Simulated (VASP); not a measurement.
# Quasiparticle energies of Al2O3 in VASP, part 2 of 6

How does the gap of Al2O3 change from the starting functional to GW? The cell has space group R-3, a computed entry that need not be the common form of this compound. The start is a computed cell from the Materials Project.

VASP 6.6.1, plane waves and PAW; the level of theory is named at each step.

So far. Step 2 (Relaxation): At LDA, with these data sets, the largest force is down to 0.0096 eV/Å.

### 3. Ground state

This step: LDA; plane waves and PAW (Al_GW, O_GW) (VASP 6.6.1).

The orbitals come from a self-consistent LDA run with a tight EDIFF and a narrow smearing. KPOINTS_OPT adds the bands along a path, which shows whether the mesh holds the band edges.

Contents of INCAR:

```
SYSTEM = Al2O3
PREC = Accurate
ENCUT = 440
EDIFF = 1E-08
NELM = 100
ISMEAR = 0
SIGMA = 0.01
LREAL = .FALSE.
ALGO = Normal
GGA = CA
NBANDS = 34
LORBIT = 11
LWAVE = .TRUE.
LCHARG = .FALSE.
KPAR = 4
```

Contents of POSCAR:

```
Al2O3
1.0
    2.3988000139      1.3849478338      4.4627087000
   -2.3988000139      1.3849478338      4.4627087000
    0.0000000000     -2.7698956675      4.4627087000
Al O
4 6
Direct
    0.0000000000      0.0000000000      0.0000000000
    0.5000000000      0.5000000000      0.5000000000
    0.6934120127      0.6934120127      0.6934120127
    0.3065879873      0.3065879873      0.3065879873
    0.3952446328      0.1088867722      0.7198465751
    0.8911132278      0.2801534249      0.6047553672
    0.2801534249      0.6047553672      0.8911132278
    0.7198465751      0.3952446328      0.1088867722
    0.1088867722      0.7198465751      0.3952446328
    0.6047553672      0.8911132278      0.2801534249
```

Contents of KPOINTS:

```
Automatic mesh
0
Gamma
4 4 4
0 0 0
```

Contents of KPOINTS_OPT:

```
Line mode
8
Line-mode
Reciprocal
  0.00000000   0.00000000   0.00000000 GAMMA
  0.50000000   0.00000000   0.00000000 L

  0.50000000   0.00000000   0.00000000 L
  0.50000000   0.23087309  -0.23087309 B1

  0.76912691   0.50000000   0.23087309 B
  0.50000000   0.50000000   0.50000000 Z

  0.50000000   0.50000000   0.50000000 Z
  0.00000000   0.00000000   0.00000000 GAMMA

  0.00000000   0.00000000   0.00000000 GAMMA
  0.36543655   0.00000000  -0.36543655 X

  0.63456345   0.36543655   0.00000000 Q
  0.50000000   0.50000000   0.00000000 F

  0.50000000   0.50000000   0.00000000 F
  0.63456345   0.63456345   0.23087309 P1

  0.63456345   0.63456345   0.23087309 P1
  0.50000000   0.50000000   0.50000000 Z

  0.50000000   0.00000000   0.00000000 L
  0.76912691   0.36543655   0.36543655 P
```

PAW data sets: Al_GW and O_GW (LDA family, release 64).

Started as:

```
$ mpirun -np 4 vasp_std
```

What it wrote:

```text
[banner, memory and clock lines left out]
running    4 mpi-ranks, on    1 nodes
 distrk:  each k-point on    1 cores,    4 groups
 distr:  one band on    1 cores,    1 groups

 POSCAR found type information on POSCAR AlO
 POSCAR found :  2 types and      10 ions
 LDA part: xc-table for (Slater(with rela. corr.)+CA(PZ))
 , standard interpolation
 POSCAR, INCAR and KPOINTS ok, starting setup
 FFT: planning ... GRIDC
 FFT: planning ... GRID_SOFT
 FFT: planning ... GRID
 WAVECAR not read
 entering main loop
       N       E                     dE             d eps       ncg     rms          rms(c)
DAV:   1     0.332888744588E+03    0.33289E+03   -0.23272E+04  1016   0.123E+03
DAV:   2    -0.664848749627E+02   -0.39937E+03   -0.37136E+03  1220   0.505E+02
DAV:   3    -0.903117722897E+02   -0.23827E+02   -0.23606E+02  1248   0.103E+02
DAV:   4    -0.909581297959E+02   -0.64636E+00   -0.64409E+00  1248   0.186E+01
DAV:   5    -0.909842244609E+02   -0.26095E-01   -0.26079E-01  1312   0.352E+00    0.166E+01
DAV:   6    -0.827631932725E+02    0.82210E+01   -0.29520E+01  1568   0.459E+01    0.495E+00
DAV:   7    -0.825633316891E+02    0.19986E+00   -0.70613E-01  1328   0.521E+00    0.315E+00
DAV:   8    -0.824500720035E+02    0.11326E+00   -0.20500E-01  1272   0.539E+00    0.444E-01
DAV:   9    -0.824476441180E+02    0.24279E-02   -0.45251E-02  1552   0.187E+00    0.224E-01
DAV:  10    -0.824468303938E+02    0.81372E-03   -0.32591E-03  1544   0.556E-01    0.441E-02
DAV:  11    -0.824468577220E+02   -0.27328E-04   -0.29115E-04  1552   0.143E-01    0.331E-02
DAV:  12    -0.824468458697E+02    0.11852E-04   -0.11871E-04  1568   0.104E-01    0.106E-02
DAV:  13    -0.824468441447E+02    0.17250E-05   -0.86240E-06  1568   0.284E-02    0.117E-03
DAV:  14    -0.824468441622E+02   -0.17480E-07   -0.21840E-07  1400   0.370E-03    0.878E-04
DAV:  15    -0.824468441520E+02    0.10207E-07   -0.19977E-08   896   0.171E-03    0.290E-04
DAV:  16    -0.824468441520E+02   -0.64574E-10   -0.22660E-08  1000   0.738E-04
   1 F= -.82446844E+02 E0= -.82446844E+02  d E =-.507020E-46
 Start KPOINTS_OPT (optional k-point list driver)
k-point batch [1-14\72]
       N       E                     dE             ncg
DAV:   1     0.427136053608E+04   -0.73886E+04      968
DAV:   2    -0.950519297655E+03   -0.52219E+04     1308
DAV:   3    -0.127331734293E+04   -0.32280E+03     1256
DAV:   4    -0.128302064830E+04   -0.97033E+01     1256
DAV:   5    -0.128345627360E+04   -0.43563E+00     1344
DAV:   6    -0.128346743605E+04   -0.11162E-01     1296
DAV:   7    -0.128346805646E+04   -0.62040E-03     1384
DAV:   8    -0.128346808835E+04   -0.31896E-04     1384
DAV:   9    -0.128346808928E+04   -0.93032E-06     1136
DAV:  10    -0.128346808929E+04   -0.55677E-08      904
[...]
k-point batch [71-72\72]
       N       E                     dE             ncg
DAV:   1     0.137819412447E+05   -0.19606E+04      136
DAV:   2     0.130457082426E+05   -0.73623E+03      192
DAV:   3     0.129984641679E+05   -0.47244E+02      176
DAV:   4     0.129969979813E+05   -0.14662E+01      176
DAV:   5     0.129969227987E+05   -0.75183E-01      184
DAV:   6     0.129969193107E+05   -0.34880E-02      192
DAV:   7     0.129969192056E+05   -0.10505E-03      208
DAV:   8     0.129969192053E+05   -0.36154E-06      192
DAV:   9     0.129969192053E+05   -0.64083E-08      160
 writing wavefunctions
```

It took 22 s on 4 MPI ranks of Intel Xeon 6975P-C (Granite Rapids), shared host; peak memory 0.81 GiB; 86 s of CPU time.

From OUTCAR (step 3):

```text
The static configuration has the point symmetry S_6 .

 Found     14 irreducible k-points:

   k-points           NKPTS =     14   k-points in BZ     NKDIM =     14   number of bands    NBANDS=     34

   dimension x,y,z NGX =    36 NGY =   36 NGZ =   36
   dimension x,y,z NGXF=    72 NGYF=   72 NGZF=   72

   ENCUT  =  440.0 eV  32.34 Ry    5.69 a.u.   8.98  8.98  8.98*2*pi/ulx,y,z

   NELECT =      48.0000    total number of electrons

 E-fermi :   4.4077

 k-point     1 :       0.0000    0.0000    0.0000
  band No.  band energies     occupation
    ...
     20       3.5408      2.00000
     21       3.5408      2.00000
     22       4.2548      2.00000
     23       4.2964      2.00000
     24       4.2964      2.00000
     25      10.2936      0.00000
     26      13.1200      0.00000
     27      14.9343      0.00000
     28      15.7846      0.00000
     29      15.8274      0.00000
    ...

 k-point     2 :       0.2500    0.0000    0.0000
  band No.  band energies     occupation
    ...
     20       3.3109      2.00000
     21       3.4223      2.00000
     22       3.8274      2.00000
     23       4.2001      2.00000
     24       4.2516      2.00000
     25      11.4786      0.00000
     26      13.8342      0.00000
     27      14.1255      0.00000
     28      14.8831      0.00000
     29      15.3069      0.00000
    ...

  Total       -4.3898821     -4.3898821     -4.3022692     -0.0000000     -0.0000000      0.0000000
  in kB      -79.0653492    -79.0653492    -77.4873683     -0.0000001     -0.0000000      0.0000000
  external PRESSURE =     -78.5393556 kB  Pullay stress =       0.0000000 kB

  energy-cutoff  :      440.00
  volume of cell :       88.96
      direct lattice vectors                 reciprocal lattice vectors
     2.398800014  1.384947834  4.462708700     0.208437551  0.120341476  0.074693052
    -2.398800014  1.384947834  4.462708700    -0.208437551  0.120341476  0.074693052
     0.000000000 -2.769895668  4.462708700     0.000000000 -0.240682952  0.074693052

 POSITION                                       TOTAL-FORCE (eV/Angst)
 -----------------------------------------------------------------------------------
      0.00000      0.00000      0.00000         0.000000      0.000000      0.000000
      0.00000      0.00000      6.69406         0.000000      0.000000      0.000000
      0.00000      0.00000      9.28349         0.000000     -0.000000     -0.009070
      0.00000      0.00000      4.10464         0.000000      0.000000      0.009070
      0.68692     -1.29570      5.46226         0.015145      0.012617     -0.028993
      1.46557     -0.05297      7.92587        -0.003354      0.019424      0.028993
     -0.77866     -1.24274      7.92587         0.018499     -0.006808      0.028993
      0.77866      1.24274      5.46226        -0.018499      0.006808     -0.028993
     -1.46557      0.05297      5.46226         0.003354     -0.019424     -0.028993
     -0.68692      1.29570      7.92587        -0.015145     -0.012617      0.028993
 -----------------------------------------------------------------------------------
    total drift:                                0.000000      0.000000     -0.000000

  FREE ENERGIE OF THE ION-ELECTRON SYSTEM (eV)
  ---------------------------------------------------
  free  energy   TOTEN  =       -82.4468441520 eV

  energy  without entropy=      -82.4468441520  energy(sigma->0) =      -82.44684415

 total charge
# of ion       s       p       d       tot
------------------------------------------
    1        0.370   0.514   0.271   1.155
    2        0.358   0.491   0.258   1.107
    3        0.390   0.538   0.284   1.212
    4        0.390   0.538   0.284   1.212
    5        1.513   3.571   0.000   5.084
    6        1.513   3.571   0.000   5.084
    7        1.513   3.571   0.000   5.084
    8        1.513   3.571   0.000   5.084
    9        1.513   3.571   0.000   5.084
   10        1.513   3.571   0.000   5.084
--------------------------------------------------
tot         10.589  23.505   1.097  35.191

[... 2 parts as in an earlier step ...]

[... 7 further parts left out ...]
```

This step gave:

| Item | Value |
| --- | --- |
| free energy (TOTEN) | -82.4468 eV |
| Fermi energy | 4.408 eV |
| pressure | -7.854 GPa |
| least gap on mesh and path | 5.979 eV |
| least direct gap on mesh and path | 5.997 eV |

The highest empty bands on the path are converged less tightly, to about 0.1 eV. The electronic bands at the labelled points (eV, zero at the valence-band top; v1 is the highest filled band, c1 the lowest empty one):

```csv
point,v4,v3,v2,v1,c1,c2,c3,c4
Γ,-0.77,-0.06,-0.02,-0.02,5.98,8.81,10.62,11.47
L,-1.00,-0.90,-0.23,-0.22,8.93,9.07,9.34,9.49
B1,-0.86,-0.79,-0.52,-0.30,8.99,9.25,9.67,10.09
jump to B,-0.86,-0.79,-0.52,-0.30,8.99,9.25,9.67,10.09
Z,-0.81,-0.81,-0.07,-0.07,8.17,8.18,10.35,11.24
Γ,-0.77,-0.06,-0.02,-0.02,5.98,8.81,10.62,11.47
X,-0.86,-0.73,-0.45,-0.31,8.76,9.27,9.57,9.96
jump to Q,-0.86,-0.73,-0.45,-0.31,8.76,9.27,9.57,9.96
F,-0.88,-0.77,-0.44,-0.39,9.11,9.13,9.82,10.19
P1,-0.92,-0.75,-0.62,-0.33,9.26,9.29,9.69,10.11
Z,-0.81,-0.81,-0.07,-0.07,8.17,8.18,10.35,11.24
jump to L,-1.00,-0.90,-0.23,-0.22,8.93,9.07,9.34,9.49
P,-0.92,-0.75,-0.62,-0.33,9.26,9.29,9.69,10.11
```

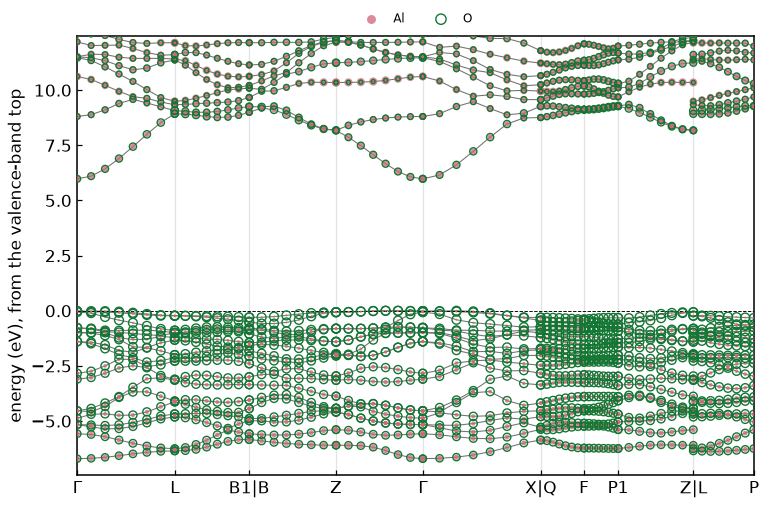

Electronic bands along the path; dots are coloured as in the legend, and their area grows with the weight.

The cell has a gap of 5.98 eV on mesh and path and a pressure of -7.9 GPa, which holds the misfit of the given cell and coordinates with this functional, and any error of cutoff, mesh and data sets.

### 4. Empty bands

ALGO = Exact makes the empty bands from the converged ground state in one step. LOPTICS writes the k-derivatives of the orbitals (WAVEDER), which give the long-wavelength limit of the screening.

Contents of INCAR:

```
SYSTEM = Al2O3
PREC = Accurate
ENCUT = 440
ISMEAR = 0
SIGMA = 0.01
LREAL = .FALSE.
GGA = CA
NBANDS = 372
ALGO = Exact
NELM = 1
LWAVE = .TRUE.
LCHARG = .FALSE.
LOPTICS = .TRUE.
NEDOS = 1000
CSHIFT = 0.1
```

POSCAR is that of step 3.

KPOINTS is that of step 3.

Started as:

```
$ mpirun -np 4 vasp_std
```

What it wrote:

```text
[banner, memory and clock lines left out]
running    4 mpi-ranks, on    1 nodes
 distrk:  each k-point on    4 cores,    1 groups
 distr:  one band on    1 cores,    4 groups

 POSCAR found type information on POSCAR AlO
 POSCAR found :  2 types and      10 ions
 LDA part: xc-table for (Slater(with rela. corr.)+CA(PZ))
 , standard interpolation
 found WAVECAR, reading the header
  number of bands has changed, file:    34 present:   372
  trying to continue reading WAVECAR, but it might fail
 POSCAR, INCAR and KPOINTS ok, starting setup
 FFT: planning ... GRIDC
 FFT: planning ... GRID_SOFT
 FFT: planning ... GRID
 reading WAVECAR
 random initialization beyond band           34
 the WAVECAR file was read successfully
 initial charge from wavefunction
 entering main loop
       N       E                     dE             d eps       ncg     rms          rms(c)
DIA:   1    -0.824468441522E+02   -0.82447E+02    0.00000E+00     0   0.000E+00
   1 F= -.82446844E+02 E0= -.82446844E+02  d E =-.805124-109
 writing wavefunctions
 optical routines
 imaginary and real dielectric function
 recalculating local potential from charge density
 direction            1
 direction            2
 direction            3
|                                                                             |
|           W    W    AA    RRRRR   N    N  II  N    N   GGGG   !!!           |
|           W    W   A  A   R    R  NN   N  II  NN   N  G    G  !!!           |
|           W    W  A    A  R    R  N N  N  II  N N  N  G       !!!           |
|           W WW W  AAAAAA  RRRRR   N  N N  II  N  N N  G  GGG   !            |
|           WW  WW  A    A  R   R   N   NN  II  N   NN  G    G                |
|           W    W  A    A  R    R  N    N  II  N    N   GGGG   !!!           |
|                                                                             |
|     You are using a small complex shift. This can yield unreliable          |
|     results when the Kramers-Kronig relation is used for systems with       |
|     spin-orbit interactions.                                                |
|     Please increase CSHIFT in the INCAR file.                               |
|                                                                             |
```

Run time: 30 s. Hardware: 4 MPI ranks; peak memory 1.7 GiB; 2 min of CPU time.

From OUTCAR (step 4):

```text
The static configuration has the point symmetry S_6 .

 Found     14 irreducible k-points:

   k-points           NKPTS =     14   k-points in BZ     NKDIM =     14   number of bands    NBANDS=    372

   NELECT =      48.0000    total number of electrons

 E-fermi :   4.4644

 k-point     1 :       0.0000    0.0000    0.0000
  band No.  band energies     occupation
    ...
     20       3.5408      2.00000
     21       3.5408      2.00000
     22       4.2548      2.00000
     23       4.2964      2.00000
     24       4.2964      2.00000
     25      10.2936      0.00000
     26      13.1201      0.00000
     27      14.9343      0.00000
     28      15.7846      0.00000
     29      15.8274      0.00000
    ...

 k-point     2 :       0.2500    0.0000    0.0000
  band No.  band energies     occupation
    ...
     20       3.3109      2.00000
     21       3.4223      2.00000
     22       3.8275      2.00000
     23       4.2001      2.00000
     24       4.2516      2.00000
     25      11.4786      0.00000
     26      13.8342      0.00000
     27      14.1255      0.00000
     28      14.8831      0.00000
     29      15.3069      0.00000
    ...

  Total       -4.3910293     -4.3910293     -4.3032931      0.0000000     -0.0000000     -0.0000000
  in kB      -79.0860112    -79.0860112    -77.5058097      0.0000000     -0.0000000     -0.0000000
  external PRESSURE =     -78.5592774 kB  Pullay stress =       0.0000000 kB

 POSITION                                       TOTAL-FORCE (eV/Angst)
 -----------------------------------------------------------------------------------
      0.00000      0.00000      0.00000         0.000000      0.000000     -0.000000
      0.00000      0.00000      6.69406         0.000000      0.000000     -0.000000
      0.00000      0.00000      9.28349         0.000000     -0.000000     -0.009076
      0.00000      0.00000      4.10464         0.000000      0.000000      0.009076
      0.68692     -1.29570      5.46226         0.015143      0.012609     -0.028999
      1.46557     -0.05297      7.92587        -0.003348      0.019419      0.028999
     -0.77866     -1.24274      7.92587         0.018491     -0.006810      0.028999
      0.77866      1.24274      5.46226        -0.018491      0.006810     -0.028999
     -1.46557      0.05297      5.46226         0.003348     -0.019419     -0.028999
     -0.68692      1.29570      7.92587        -0.015143     -0.012609      0.028999
 -----------------------------------------------------------------------------------
    total drift:                                0.000000      0.000000     -0.000000

  FREE ENERGIE OF THE ION-ELECTRON SYSTEM (eV)
  ---------------------------------------------------
  free  energy   TOTEN  =       -82.4468441522 eV

  energy  without entropy=      -82.4468441522  energy(sigma->0) =      -82.44684415

 plasma frequency squared (from intraband transitions) (eV^2)
  --------------------------------------------------------------------------------------
       0.000      -0.000      -0.000
      -0.000       0.000       0.000
       0.000       0.000       0.000

[... 8 parts as in an earlier step ...]

[... 4 further parts left out ...]
```

WAVECAR now holds 372 bands for 48 electrons. Its independent-particle dielectric tensor has xx, yy, zz = 3.3, 3.3, 3.2 on this mesh, which isn't tested for convergence in mesh or bands and lacks local fields.

(Continued in part 3 of 6.)

[Lines on the potential files, build, host, timing and source positions are cut from VASP's logs without a mark.]

[Logs are printed without paths, hosts, clocks, repeated set-up lines and the standing remarks that a program may print on its own settings, such as how far it seeks lower states.]

[Hosts, paths, dates, database ids (printed as entryN), source tags and the programs' standing remarks are cut or masked in the printed files.]

[Pressures printed for these runs are not shown converged in the cutoff: they can be off by several GPa and have the wrong sign.]

[In band tables of VASP the shares of atoms and orbitals are scaled to a sum of 1 inside the atoms' spheres.]
